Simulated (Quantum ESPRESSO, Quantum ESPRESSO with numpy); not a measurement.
# What limits the mobility in CdTe

Wanted: Fröhlich constants, polaron energies and a first estimate of mobilities in CdTe.

Calculated with Quantum ESPRESSO 7.5; DFT LDA, scalar-relativistic, plane waves, GBRV ultrasoft pseudopotentials.

The database entry behind the starting cell differs from later determinations by our own check (an axis about 1.1 % short against later determinations), so it need not match the best structure at ambient conditions.

### Step 1. The structure

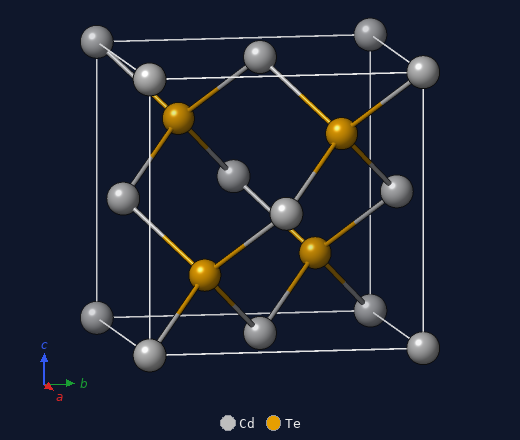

The starting structure, seen slightly off an axis (cadmium light grey, tellurium orange). This picture shows the conventional cell, with its axes. Bonds to atoms that aren't drawn are left out. Some periodic images of atoms are drawn too.

### Step 2. Ground state

The self-consistent density of the unstrained cell, on which its band runs build.

scf.in reads:

```
&CONTROL
  calculation = 'scf'
  prefix      = 'x'
  outdir      = './tmp'
  pseudo_dir  = './pseudo'
  tprnfor     = .true.
  tstress     = .true.
/
&SYSTEM
  ibrav       = 0
  nat         = 2
  ntyp        = 2
  ecutwfc     = 40.0
  ecutrho     = 240.0
  occupations = 'fixed'
  nbnd        = 11
/
&ELECTRONS
  conv_thr         = 1.0d-12
  mixing_beta      = 0.7
  electron_maxstep = 100
/
ATOMIC_SPECIES
 Cd    112.4140  Cd.upf
 Te    127.6000  Te.upf
CELL_PARAMETERS angstrom
     0.000000000    3.205000000    3.205000000
     3.205000000    0.000000000    3.205000000
     3.205000000    3.205000000    0.000000000
ATOMIC_POSITIONS crystal
 Cd     0.000000000   0.000000000   0.000000000
 Te     0.250000000   0.250000000   0.250000000
K_POINTS automatic
 8 8 8 0 0 0
```

The run is started by

```bash
$ OMP_NUM_THREADS=1 mpirun -n 4 pw.x -nk 4 -in scf.in > scf.out
```

The log of the run:

```text
Program PWSCF v.7.5

     This program is part of the open-source Quantum ESPRESSO suite
     for quantum simulation of materials; please cite
         "P. Giannozzi et al., J. Phys.:Condens. Matter 21 395502 (2009);
         "P. Giannozzi et al., J. Phys.:Condens. Matter 29 465901 (2017);
         "P. Giannozzi et al., J. Chem. Phys. 152 154105 (2020);
     in publications or presentations arising from this work. More details at

     Message from routine setup:
[...]
Computing stress (Cartesian axis) and pressure

     negative rho (up, down):  2.137E-02 0.000E+00
          total   stress  (Ry/bohr**3)                   (kbar)     P=        1.55
   0.00001053  -0.00000000  -0.00000000            1.55       -0.00       -0.00
   0.00000000   0.00001053   0.00000000            0.00        1.55        0.00
  -0.00000000  -0.00000000   0.00001053           -0.00       -0.00        1.55

     Writing all to output data dir ./tmp/x.save/ :
     XML data file, charge density, pseudopotentials, collected wavefunctions

   JOB DONE.
[key lines of the parts left out:]
!    total energy              =    -141.11254495 Ry
convergence has been achieved in  13 iterations
```

Elapsed: 6 s, on 4 MPI ranks of Arm Neoverse V2, shared host; peak memory 0.08 GiB; 23 s of CPU time.

Numbers from this step:

| Property | Result |
| --- | --- |
| free energy | -1919.9340 eV |
| energy per atom | -959.9670 eV |
| volume per atom | 32.92 Å³ |
| pressure | 0.155 GPa |
| gap on the ground-state mesh | 0.6007 eV |

At this level the gap is 0.60 eV on the k-mesh of the self-consistent run, which can miss the band edges.

### Step 3. Curvature at the band edges

Central differences along 13 directions give the curvature at each extremum. Two step lengths are used, which the caption names.

bands.in reads:

```
&CONTROL
  verbosity = 'high'
  calculation = 'bands'
  prefix      = 'x'
  outdir      = './tmp'
  pseudo_dir  = './pseudo'
/
&SYSTEM
  nbnd = 17
  ibrav       = 0
  nat         = 2
  ntyp        = 2
  ecutwfc     = 40.0
  ecutrho     = 240.0
  occupations = 'fixed'
/
&ELECTRONS
  diago_full_acc = .true.
  diago_thr_init = 1.0d-9
  conv_thr         = 1.0d-12
  mixing_beta      = 0.7
  electron_maxstep = 100
/
ATOMIC_SPECIES
 Cd    112.4140  Cd.upf
 Te    127.6000  Te.upf
CELL_PARAMETERS angstrom
     0.000000000    3.205000000    3.205000000
     3.205000000    0.000000000    3.205000000
     3.205000000    3.205000000    0.000000000
ATOMIC_POSITIONS crystal
 Cd     0.000000000   0.000000000   0.000000000
 Te     0.250000000   0.250000000   0.250000000
K_POINTS crystal
 106
   0.000000000  0.000000000  0.000000000 1
   0.000000000  0.004080733  0.004080733 1
   0.004080733  0.000000000  0.004080733 1
   0.004080733  0.004080733  0.000000000 1
   0.002885514  0.002885514  0.005771028 1
  -0.002885514  0.002885514  0.000000000 1
   0.002885514  0.005771028  0.002885514 1
  -0.002885514  0.000000000  0.002885514 1
      [... 98 more points cut here ...]
```

The run is started by

```bash
$ OMP_NUM_THREADS=1 mpirun -n 4 pw.x -nk 4 -in bands.in > bands.out
```

The log of the run:

```text
[banner, memory and clock lines left out]
Program PWSCF v.7.5

     Atomic positions and unit cell read from directory:
     ./tmp/x.save/

     Message from routine setup:
     using ibrav=0 with symmetry is DISCOURAGED, use correct ibrav instead

     G-vector sticks info

     bravais-lattice index     =            0
     lattice parameter (alat)  =       8.5653  a.u.
     unit-cell volume          =     444.3352 (a.u.)^3
     number of atoms/cell      =            2
     number of atomic types    =            2
     number of electrons       =        18.00
[...]
k = 0.0058-0.0000 0.0000 (  1917 PWs)   bands (ev):

    -6.2523  -3.1146  -3.1146  -3.1146  -2.8239  -2.8239   5.2355   5.2399
[...]
15.4648

          k =-0.0000 0.0058 0.0000 (  1917 PWs)   bands (ev):

[...]
15.4648

          k = 0.0000-0.0000 0.0058 (  1917 PWs)   bands (ev):

[...]
15.4648

     [... levels at further points cut ...]
          k = 0.0125-0.0125-0.0125 (  1917 PWs)   bands (ev):

    -6.2510  -3.1144  -3.1144  -3.1138  -2.8239  -2.8239   5.1706   5.2370
     5.2370   5.9038   9.6800   9.6890   9.6890  12.7314  14.7251  14.7251
    15.4445

     XML data file, pseudopotentials, collected wavefunctions
```

The job ended after 15 s (4 MPI ranks; peak memory 0.09 GiB).

Numbers from this step:

```yaml
gap: 0.6007 eV
least_direct_gap_at_the_extrema: 0.6007 eV
```

Principal masses from central differences at 0.008 and 0.03 1/Å; none where several bands meet, where no mass tensor could be fitted or where the gap at the point is too small for a parabola; 0.04 and 0.08 1/Å away from Γ, extrapolated to zero step, since the plane-wave count jumps with k. Band extrema:

| band | point | k1 | k2 | k3 | valleys in the zone | degeneracy | E - E_VBM (eV) | direct gap there (eV) | m1 (m_e) | m2 (m_e) | m3 (m_e) | DOS mass of one valley (m_e) | conductivity mass (m_e) | non-parabolicity (1/eV) |
| --- | --- | --- | --- | --- | --- | --- | --- | --- | --- | --- | --- | --- | --- | --- |
| conduction | Γ | 0 | 0 | 0 | 1 | 1 | 0.6007 | 0.6007 | 0.0492 | 0.0492 | 0.0492 | 0.0492 | 0.0492 | 1.7 |
| valence | Γ | 0 | 0 | 0 | 1 | 3 | 0 | 0.6007 | - | - | - | - | - | - |

The refined gap is 0.601 eV, within a few meV of the value on the ground-state mesh. The valence top is threefold here, which spin–orbit coupling would split.

### Step 4. Deformation potentials

Levels of different cells share no zero. Differences between bands need none; single edges are taken against the potential at the nuclei.

This step: DFT LDA, scalar-relativistic, plane waves, GBRV ultrasoft pseudopotentials (Quantum ESPRESSO with numpy post-processing).

Numbers from this step:

* bulk modulus: 48.3 GPa
* conduction volume potential: -5.252 eV, from the electrostatic potential at the nuclei
* valence volume potential: -2.263 eV, from the electrostatic potential at the nuclei
* C11: 60.4 GPa
* C12: 42.2 GPa
* C44: 21.2 GPa
* shear deformation potential b: -1.175 eV (Bir-Pikus, valence band at Γ)
* shear deformation potential d: -3.128 eV (Bir-Pikus, valence band at Γ)
* effective acoustic potentials: 5.25, 5.66 eV, electrons and holes, as the scattering model takes them: the volume part, with a shear part where a uniaxial potential or b and d were obtained; below cubic symmetry the r.m.s. over the strain directions that were run, each counted once
* volume deformation potential of the gap: -2.988 eV, dE_gap/dlnV
* pressure coefficient of the gap: 61.9 meV/GPa

Central differences at +-0.01; hydro per unit volume strain; trig: xy = yz = xz; mean over a degenerate set; potential at the nuclei: smooth potential under a Gaussian of 0.2 Å, mean over atoms; neither reference gives absolute potentials. Deformation, by row:

| strain | band | point | kx (Å⁻¹) | ky (Å⁻¹) | kz (Å⁻¹) | dE/d(strain), from the electrostatic potential at the nuclei (eV) | the same from the deepest semicore band (eV) | lowest branch less the mean (eV) | highest branch less the mean (eV) |
| --- | --- | --- | --- | --- | --- | --- | --- | --- | --- |
| hydro | conduction | Γ | 0 | 0 | 0 | -5.252 | - | - | - |
| hydro | valence | Γ | 0 | 0 | 0 | -2.263 | - | 0 | 0 |
| zz | conduction | Γ | 0 | 0 | 0 | -5.248 | - | - | - |
| zz | valence | Γ | 0 | 0 | 0 | -2.256 | - | -2.351 | 1.175 |
| trig | conduction | Γ | 0 | 0 | 0 | -0.218 | - | - | - |
| trig | valence | Γ | 0 | 0 | 0 | 0.063 | - | -10.84 | 5.417 |

One per cent more volume, by uniform scaling, moves the gap of 0.60 eV by -30 meV.

### Step 5. Zone-centre phonons and dielectric response

The response to fields and displacements at Γ gives ε∞, the Born charges and the optical modes.

This step: DFT LDA, scalar-relativistic, plane waves, GBRV ultrasoft pseudopotentials (Quantum ESPRESSO 7.5).

ph.in reads:

```
phonons
&INPUTPH
  prefix = 'x'
  outdir = './tmp'
  fildyn = 'g.dyn'
  tr2_ph = 1.0d-16
  epsil  = .true.
/
0.000000000 0.000000000 0.000000000
```

scf.in is that of step 2.

The run is started by

```bash
$ OMP_NUM_THREADS=1 mpirun -n 4 ph.x -nk 4 -in ph.in > ph.out
```

The log of the run:

```text
[banner, memory and clock lines left out]
Program PHONON v.7.5

     ./tmp/x.save/

     IMPORTANT: XC functional enforced from input :
     Exchange-correlation= PZ
                           (   1   1   0   0   0   0   0)
     Any further DFT definition will be discarded
     Please, verify this is what you really want

     G-vector sticks info

     negative rho (up, down):  2.137E-02 0.000E+00
     Reading collected, re-writing distributed wavefunctions in ./tmp/

     Number and degeneracy of irreps per q-point
       N         xq(1)         xq(2)         xq(3)   N irreps
[...]
freq (    1) =      -0.175758 [THz] =      -5.862648 [cm-1]
     freq (    2) =      -0.175758 [THz] =      -5.862648 [cm-1]
     freq (    3) =      -0.175758 [THz] =      -5.862648 [cm-1]
     freq (    4) =       4.560414 [THz] =     152.119047 [cm-1]
     freq (    5) =       4.560414 [THz] =     152.119047 [cm-1]
     freq (    6) =       4.560414 [THz] =     152.119047 [cm-1]
 **************************************************************************

     Mode symmetry, T_d (-43m)  point group:

     freq (   1-   3) =         -5.9  [cm-1]   --> T_2  G_15 P_4   I+R
     freq (   4-   6) =        152.1  [cm-1]   --> T_2  G_15 P_4   I+R
```

The job ended after 80 s (4 MPI ranks; peak memory 0.24 GiB; 5.3 min of CPU time).

This step gave:

```yaml
gamma_frequencies: -5.86, -5.86, -5.86, 152.1, 152.1, 152.1 cm⁻¹ (negative: imaginary), no sum rule, no LO-TO term
gamma_symmetry: T_2 G_15 P_4 I+R, T_2 G_15 P_4 I+R, T_2 G_15 P_4 I+R, T_2 G_15 P_4 I+R, T_2 G_15 P_4 I+R, T_2 G_15 P_4 I+R
```

ε∞:

```
11.80  0.00  0.00
 0.00 11.80  0.00
 0.00  0.00 11.80
```

Born charge (rows field, columns displacement), before the sum rule (e), principal values of the symmetric part by kind of site:

| atom | atoms with these values | low | middle | high | mean |
| --- | --- | --- | --- | --- | --- |
| Cd1 | 1 | 2.20 | 2.20 | 2.20 | 2.20 |
| Te2 | 1 | -2.27 | -2.27 | -2.27 | -2.27 |

In full for Te2:

```
-2.27  0.00  0.00
 0.00 -2.27  0.00
 0.00  0.00 -2.27
```

Normalised displacements of the dynamical-matrix file; no sum rule. Modes at Γ, with each element's share of the kinetic energy (negative means imaginary):

| mode | frequency (cm⁻¹) | symmetry | Cd % | Te % |
| --- | --- | --- | --- | --- |
| 1 | -5.9 | T_2 G_15 P_4 I+R | 47 | 53 |
| 2 | -5.9 | T_2 G_15 P_4 I+R | 47 | 53 |
| 3 | -5.9 | T_2 G_15 P_4 I+R | 47 | 53 |
| 4 | 152.1 | T_2 G_15 P_4 I+R | 53 | 47 |
| 5 | 152.1 | T_2 G_15 P_4 I+R | 53 | 47 |
| 6 | 152.1 | T_2 G_15 P_4 I+R | 53 | 47 |

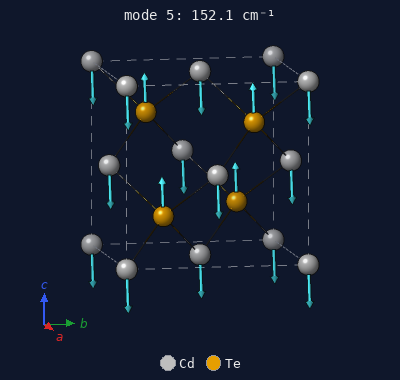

Displacement patterns of mode 5 at Γ; arrows are exaggerated. Bonds to atoms that aren't drawn are left out. Some periodic images of atoms are drawn too.

### Step 6. Modes, infrared intensities and the static constant

The dynamical matrix is diagonalised with the sum rule, and the modes' dipoles give the ionic part of the static constant.

dynmat.in reads:

```
&INPUT
  fildyn = 'g.dyn'
  asr    = 'simple'
  fileig = 'dynmat.eig'
  lperm  = .true.
/
```

The run is started by

```bash
$ dynmat.x -in dynmat.in > dynmat.out
```

The log of the run:

```text
[banner, memory and clock lines left out]
Program DYNMAT v.7.5

     Reading Dynamical Matrix from file g.dyn
     ...Force constants read
     ...epsilon and Z* read
     A direction for q was not specified:TO-LO splitting will be absent

     Polarizability (A^3 units)
     multiply by 0.217326 for Clausius-Mossotti correction
        56.610079    0.000000   -0.000000
        -0.000000   56.610079    0.000000
         0.000000    0.000000   56.610079

     IR activities are in (D/A)^2/amu units

# mode   [cm-1]    [THz]      IR
    1     -0.00   -0.0000    0.0000
    2      0.00    0.0000    0.0000
    3      0.00    0.0000    0.0000
    4    152.24    4.5640    1.9252
    5    152.24    4.5640    1.9252
    6    152.24    4.5640    1.9252

Electronic dielectric permittivity tensor (relative, adimensional)
[...]
... with zone-center polar mode contributions
[...]
-0.000000   14.494894    0.000000
         0.000000    0.000000   14.494894
```

Run time: 0.47 s. Hardware: 1 thread; peak memory 0.24 GiB.

Numbers from this step:

| Quantity | Value |
| --- | --- |
| frequencies | 0, 0, 0, 152.2, 152.2, 152.2 cm⁻¹ |

Unit eigenvectors of the mass-weighted matrix after the sum rule; no LO-TO term. Modes at Γ, with each element's share of the kinetic energy:

| mode | frequency (cm⁻¹) | symmetry | Cd % | Te % |
| --- | --- | --- | --- | --- |
| 1 | 0.0 | T_2 G_15 P_4 I+R | 47 | 53 |
| 2 | 0.0 | T_2 G_15 P_4 I+R | 47 | 53 |
| 3 | 0.0 | T_2 G_15 P_4 I+R | 47 | 53 |
| 4 | 152.2 | T_2 G_15 P_4 I+R | 53 | 47 |
| 5 | 152.2 | T_2 G_15 P_4 I+R | 53 | 47 |
| 6 | 152.2 | T_2 G_15 P_4 I+R | 53 | 47 |

Each mode apart, no LO-TO term. Infrared lines, with heights relative to the strongest:

| position (cm⁻¹) | lines merged | label | IR intensity, relative |
| --- | --- | --- | --- |
| 152 | 3 | T_2 G_15 P_4 I+R | 100 |

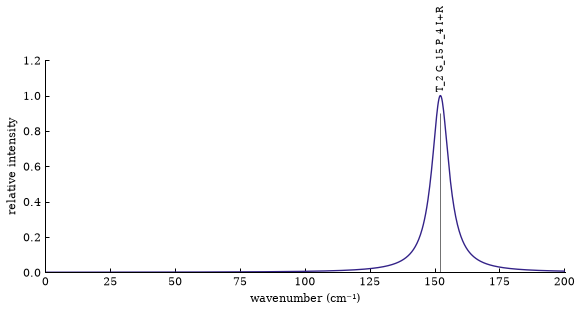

The infrared spectrum, broadened with Lorentzians of width 8 cm⁻¹; bars mark the lines.

ε₀ (ions relaxed, fixed cell):

```
14.49  0.00  0.00
 0.00 14.49  0.00
 0.00  0.00 14.49
```

### Step 7. Zone-centre modes with the field of longitudinal waves

dynmat.in reads:

```
&INPUT
  fildyn = 'g.dyn'
  asr    = 'simple'
  fileig = 'dynmat.eig'
  q(1)   = 1.0
  q(2)   = 0.0
  q(3)   = 0.0
/
```

The run is started by

```bash
$ dynmat.x -in dynmat.in > dynmat.out
```

The log of the run:

```text
[banner, memory and clock lines left out]
Program DYNMAT v.7.5

     Reading Dynamical Matrix from file g.dyn
     ...Force constants read
     ...epsilon and Z* read

     Polarizability (A^3 units)
     multiply by 0.217326 for Clausius-Mossotti correction
        56.610079    0.000000   -0.000000
        -0.000000   56.610079    0.000000
         0.000000    0.000000   56.610079

     IR activities are in (D/A)^2/amu units

# mode   [cm-1]    [THz]      IR
    1     -0.00   -0.0000    0.0000
    2     -0.00   -0.0000    0.0000
    3     -0.00   -0.0000    0.0000
    4    152.24    4.5640    1.9252
    5    152.24    4.5640    1.9252
    6    168.70    5.0575    1.9252
```

Elapsed: 0.47 s, on 1 thread; peak memory 0.24 GiB.

This step gave:

```yaml
frequencies: 0, 0, 0, 152.2, 152.2, 168.7 cm⁻¹
```

### Step 8. Polaron and mobility models

The masses and dielectric data now enter closed formulas: Feynman's polaron for polar coupling, and, with the potentials and the stiffness, relaxation times for acoustic, polar and impurity scattering.

This step: DFT LDA, scalar-relativistic, plane waves, GBRV ultrasoft pseudopotentials (Quantum ESPRESSO with numpy post-processing).

This step gave:

| Item | Value |
| --- | --- |
| electron hydrogenic level | 3.19 meV, effective-mass donor or acceptor, conductivity mass and static constant |
| electron bohr radius | 156 Å |
| hole hydrogenic level | 33.8 meV, effective-mass donor or acceptor, conductivity mass and static constant |
| hole bohr radius | 14.7 Å |
| Fröhlich estimate of the gap shift | -8.8 meV, zero-point, weak-coupling estimate |
| Wannier exciton binding | 4.39, 2.91 meV, with eps_inf and with eps_static |

Parabolic valleys; elastic rates added, polar scattering with in-scattering (Rode's ladder). Electrons at 300 K, model:

| n = N_ionised (cm^-3) | mobility (cm²/Vs) | \|S\| (uV/K) | conductivity (S/cm) | power factor (uW/cm K²) |
| --- | --- | --- | --- | --- |
| 1.00e15 | 8980 | 703 | 1.44 | 0.712 |
| 1.00e16 | 8370 | 513 | 13.4 | 3.53 |
| 1.00e17 | 6950 | 334 | 111 | 12.4 |
| 1.00e18 | 5670 | 162 | 909 | 24 |
| 1.00e19 | 5040 | 48 | 8070 | 18.3 |
| 1.00e20 | 4350 | 11 | 69600 | 8.5 |

(Part 1 of 2 ends here.)

[Launcher and loader lines and one remark on files are left out of these logs.]

[Logs are printed without paths, hosts, clocks, repeated set-up lines and the standing remarks that a program may print on its own settings, such as how far it seeks lower states.]

[Hosts, paths, dates, database ids (printed as entryN), source tags and the programs' standing remarks are cut or masked in the printed files.]
